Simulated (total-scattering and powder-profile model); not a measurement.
# When intensities mislead: texture in Ni₃Pb₂Se₂

Ni₃Pb₂Se₂, trigonal, space group R3̄m (No. 166), with a = 5.617 Å and c = 14.286 Å. The lines were simulated for Cu Kα₁ radiation, once for crystallites that point in all directions alike and once for a sample with a preferred orientation. Lines that stand closer than their width are drawn as one, and each pattern is scaled to its own strongest.

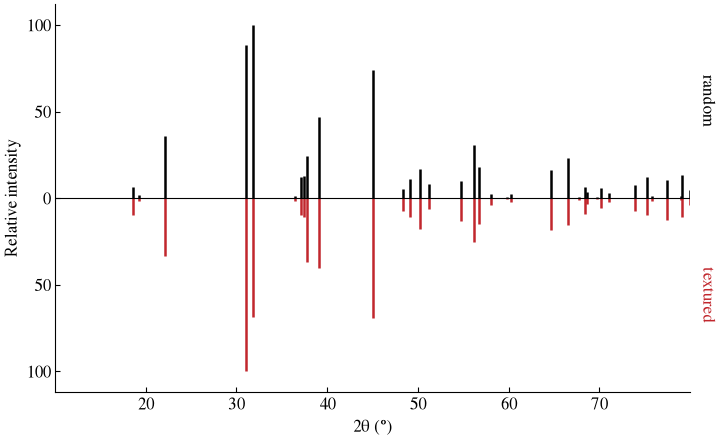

(110) at 31.8° changes most, from 100 % to 69 % of the strongest peak. The texture follows the March–Dollase function with parameter 1.5, over 1: crystallites lie mostly with (111) planes (on hexagonal axes) standing on the sample's surface, as needles do, and reflections of planes near to (111) lose.
